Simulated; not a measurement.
## Geometry relaxation of TaNHF3

The run: geometry relaxation of TaNHF3, SMILES [NH]=[Ta]([F])([F])[F]. Method and program: RKS PBE-D4/def2-SVP.

The geometry: force-field start. Figures and captions count atoms from 1; the log counts them from 0 in places.

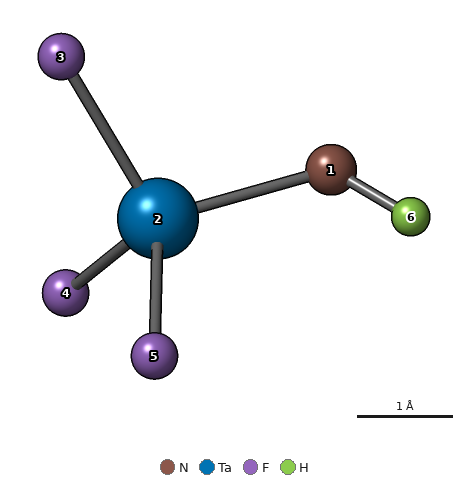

The starting structure (ball-and-stick view, seen at a tilt; atoms are numbered from 1 in the order of the input). Sticks mark near contacts.

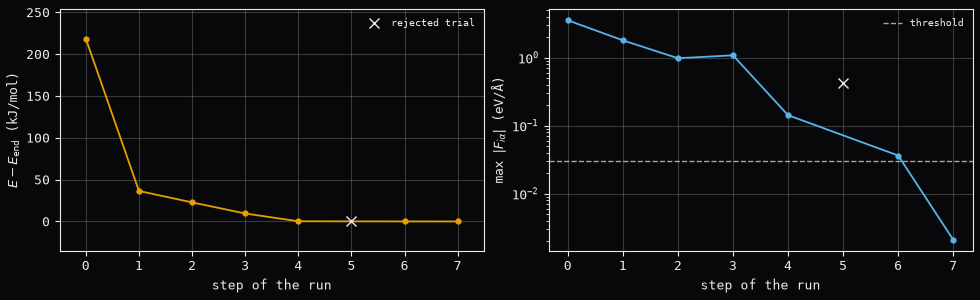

Progress of the relaxation, step by step (the first geometry is step 0 here and step 1 in the log).

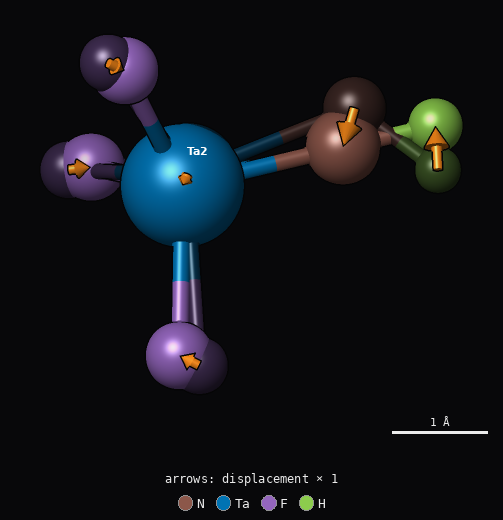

Start (faint) and end (solid) with the displacements as orange arrows, at true length (ball-and-stick view, seen on its broad side). The two geometries are laid on each other by the best rigid fit. H6 moves most after the best rigid fit: 0.49 Å. Largest moves by element: H 0.49 Å, N 0.45 Å, F 0.25 Å, Ta 0.13 Å. Distances before and after: Ta2–F5 2.115 → 1.894 Å, Ta2–F3 2.077 → 1.894 Å, N1–Ta2 1.940 → 1.770 Å, Ta2–F4 2.062 → 1.894 Å. Among the angles that change: Ta2–N1–H6 119.9° → 179.9°, N1–Ta2–F4 111.9° → 107.2°, N1–Ta2–F5 110.7° → 107.2°. Over 7 geometry steps the energy falls by 218.7 kJ/mol. The largest force component goes from 3.6 to 0.0021 eV/Å. The line search rejected the trial step at point 5 (counted from 0) and went back. (Atoms are counted from 1 in the order of the input.)

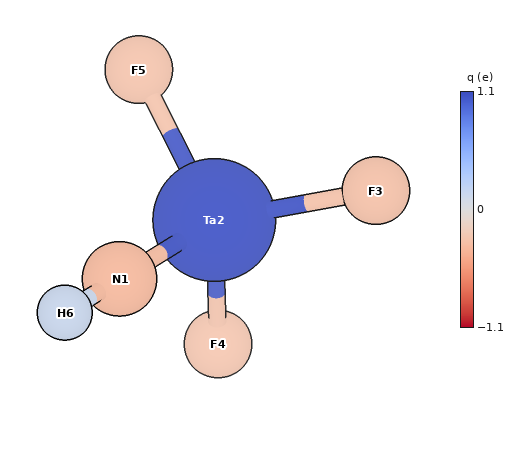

Mulliken charges, as the colour of each atom (ball-and-stick view, seen at a tilt; atoms are numbered from 1 in the order of the input). By element: N −0.33, Ta +1.06, F −0.29 and H +0.13 e.

These pictures come from the run below.

### Input file
```yaml
crystal:
  periodic: [false, false, false]
  atoms:
    - {symbol: N, position_ang: [-1.016300, 0.473800, 1.078700]}
    - {symbol: Ta, position_ang: [0.209900, -0.308200, -0.204700]}
    - {symbol: F, position_ang: [1.661900, -1.348500, 0.855200]}
    - {symbol: F, position_ang: [-0.740200, -1.631300, -1.469400]}
    - {symbol: F, position_ang: [1.120300, 1.194300, -1.382000]}
    - {symbol: H, position_ang: [-1.193500, 1.555900, 1.076000]}
basis:
  gaussian: {orbitals: def2-SVP}
hamiltonian: {xc: pbe, dispersion: d4}
relax: {f_tol: 0.03, max_steps: 200}
```

### Output
```
Functional definition: PBE
  name "PBE"
  cite "Perdew, Burke & Ernzerhof, Phys. Rev. Lett. 77, 3865 (1996) doi:10.1103/PhysRevLett.77.3865"
  parent pbe
  parameter kappa = 0.804
  parameter beta = 0.06672455060314922
  exchange = pbe_x(kappa = kappa, mu = beta*pi^2/3)
  correlation = pbe_c(beta = beta)
978 factors; their error is unknown
mean field evaluation 1: about -11175.6405 eV, gradient 1.0e2 eV
mean field evaluation 2: about -10871.3695 eV, gradient 3.2e2 eV
mean field evaluation 4: about -11191.6368 eV, gradient 5.2e1 eV
mean field evaluation 8: about -11197.1640 eV, gradient 2.1e0 eV
mean field evaluation 16: about -11197.1153 eV, gradient 7.7e-4 eV
mean field -11197.11526046 eV, -411.4863961446 hartree, gradient 1.5e-5 eV, S^2 0.000000; 0 other end points of the search recorded, 0 dependent functions left out
the calculation of the forces begins
reference -11197.11532396 eV, -411.4863984780 hartree; 24, 24 occupied and 69, 69 virtual orbitals, 978 factors
relax step   1: F+E_penalty+E_count = -11197.21603769 eV  Δ(F+E_penalty+E_count) = +0.000e0 eV  max|allowed force component| = 3.552e0 eV/Å  Δτ_max = 0.0000 Å  (32 SCF iters, accepted)
these checks for a lower state are left out or cut short: starts, cluster_reference, orbital_swaps, neighbouring_geometries, increment
978 factors; their error is unknown
mean field -11198.99398070 eV, -411.5554378400 hartree, gradient 1.2e-5 eV, S^2 0.000000; 0 other end points of the search recorded, 0 dependent functions left out
the calculation of the forces begins
reference -11198.99404251 eV, -411.5554401113 hartree; 24, 24 occupied and 69, 69 virtual orbitals, 978 factors
relax step   2: F+E_penalty+E_count = -11199.10440337 eV  Δ(F+E_penalty+E_count) = -1.888e0 eV  max|allowed force component| = 1.800e0 eV/Å  Δτ_max = 0.1951 Å  (36 SCF iters, accepted)
these checks for a lower state are left out or cut short: starts, cluster_reference, orbital_swaps, neighbouring_geometries, increment
978 factors; their error is unknown
mean field evaluation 32: about -11199.1915 eV, gradient 5.0e-3 eV
mean field -11199.13475974 eV, -411.5606113742 hartree, gradient 2.3e-5 eV, S^2 0.000000; 0 other end points of the search recorded, 0 dependent functions left out
the calculation of the forces begins
reference -11199.13482152 eV, -411.5606136446 hartree; 24, 24 occupied and 69, 69 virtual orbitals, 978 factors
relax step   3: F+E_penalty+E_count = -11199.24600070 eV  Δ(F+E_penalty+E_count) = -1.416e-1 eV  max|allowed force component| = 9.831e-1 eV/Å  Δτ_max = 0.0776 Å  (37 SCF iters, accepted)
these checks for a lower state are left out or cut short: starts, cluster_reference, orbital_swaps, neighbouring_geometries, increment
978 factors; their error is unknown
mean field -11199.27224997 eV, -411.5656640469 hartree, gradient 1.8e-5 eV, S^2 0.000000; 0 other end points of the search recorded, 0 dependent functions left out
the calculation of the forces begins
reference -11199.27231150 eV, -411.5656663081 hartree; 24, 24 occupied and 69, 69 virtual orbitals, 978 factors
relax step   4: F+E_penalty+E_count = -11199.38369516 eV  Δ(F+E_penalty+E_count) = -1.377e-1 eV  max|allowed force component| = 1.084e0 eV/Å  Δτ_max = 0.1479 Å  (35 SCF iters, accepted)
these checks for a lower state are left out or cut short: starts, cluster_reference, orbital_swaps, neighbouring_geometries, increment
978 factors; their error is unknown
mean field -11199.36888025 eV, -411.5692151442 hartree, gradient 6.1e-6 eV, S^2 0.000000; 0 other end points of the search recorded, 0 dependent functions left out
the calculation of the forces begins
reference -11199.36894150 eV, -411.5692173953 hartree; 24, 24 occupied and 69, 69 virtual orbitals, 978 factors
relax step   5: F+E_penalty+E_count = -11199.48022763 eV  Δ(F+E_penalty+E_count) = -9.653e-2 eV  max|allowed force component| = 1.428e-1 eV/Å  Δτ_max = 0.2000 Å  (35 SCF iters, accepted)
these checks for a lower state are left out or cut short: starts, cluster_reference, orbital_swaps, neighbouring_geometries, increment
978 factors; their error is unknown
mean field -11199.36710429 eV, -411.5691498791 hartree, gradient 7.4e-6 eV, S^2 0.000000; 0 other end points of the search recorded, 0 dependent functions left out
the calculation of the forces begins
reference -11199.36716552 eV, -411.5691521292 hartree; 24, 24 occupied and 69, 69 virtual orbitals, 978 factors
relax step   6: F+E_penalty+E_count = -11199.47871330 eV  Δ(F+E_penalty+E_count) = +1.514e-3 eV  max|allowed force component| = 4.236e-1 eV/Å  Δτ_max = 0.0334 Å  (30 SCF iters, rejected (line search))
these checks for a lower state are left out or cut short: starts, cluster_reference, orbital_swaps, neighbouring_geometries, increment
978 factors; their error is unknown
mean field evaluation 64: about -11199.3708 eV, gradient 3.4e-5 eV
mean field -11199.37077455 eV, -411.5692847585 hartree, gradient 2.4e-5 eV, S^2 0.000000; 0 other end points of the search recorded, 0 dependent functions left out
the calculation of the forces begins
reference -11199.37083578 eV, -411.5692870089 hartree; 24, 24 occupied and 69, 69 virtual orbitals, 978 factors
relax step   7: F+E_penalty+E_count = -11199.48222430 eV  Δ(F+E_penalty+E_count) = -1.997e-3 eV  max|allowed force component| = 3.641e-2 eV/Å  Δτ_max = 0.0165 Å  (29 SCF iters, accepted)
these checks for a lower state are left out or cut short: starts, cluster_reference, orbital_swaps, neighbouring_geometries, increment
978 factors; their error is unknown
mean field -11199.37101326 eV, -411.5692935311 hartree, gradient 2.4e-5 eV, S^2 0.000000; 0 other end points of the search recorded, 0 dependent functions left out
the calculation of the forces begins
reference -11199.37107448 eV, -411.5692957808 hartree; 24, 24 occupied and 69, 69 virtual orbitals, 978 factors
relax step   8: F+E_penalty+E_count = -11199.48246806 eV  Δ(F+E_penalty+E_count) = -2.438e-4 eV  max|allowed force component| = 2.100e-3 eV/Å  Δτ_max = 0.0099 Å  (29 SCF iters, accepted)
978 factors; their error is unknown
mean field -11199.37101326 eV, -411.5692935311 hartree, gradient 2.4e-5 eV, S^2 0.000000; 1 other end points of the search recorded, 0 dependent functions left out
the calculation of the forces begins
reference -11199.37107448 eV, -411.5692957808 hartree; 24, 24 occupied and 69, 69 virtual orbitals, 978 factors
Total energy: -11199.48252927 eV, -411.5733916688 hartree
Atom 0 at    -0.781810     0.673937     0.748364 Å, force    -0.000248     0.001839    -0.000525 eV/Å
Atom 1 at     0.300662    -0.266171    -0.289106 Å, force    -0.000219     0.000422    -0.001421 eV/Å
Atom 2 at     1.499146    -1.193782     0.847201 Å, force     0.000495    -0.000739     0.002100 eV/Å
Atom 3 at    -0.779235    -1.458260    -1.289604 Å, force    -0.000478    -0.000009    -0.000085 eV/Å
Atom 4 at     1.209042     0.962646    -1.408405 Å, force     0.000196     0.000298    -0.000885 eV/Å
Atom 5 at    -1.405704     1.217630     1.345350 Å, force     0.000255    -0.001812     0.000816 eV/Å
Dipole moment:    -0.092639     0.080826     0.088170 e Å
```

### Key numbers

```json
{"quantity": "outcome", "value": "converged"}
{"quantity": "total energy", "value": "−11199.4825 eV"}
{"quantity": "mean-field energy", "value": "−11199.3711 eV"}
{"quantity": "dispersion energy", "value": "−0.1115 eV"}
{"quantity": "SCF solution under orbital rotations", "value": "stable"}
{"quantity": "largest force (length of the vector) at the end", "value": "0.002 eV/Å"}
{"quantity": "dipole moment", "value": "0.73 D"}
{"quantity": "hardware", "value": "4 CPU threads, shared host"}
{"quantity": "wall time", "value": "7.5 s (CPU time 24 s)"}
{"quantity": "peak memory", "value": "0.16 GiB"}
```
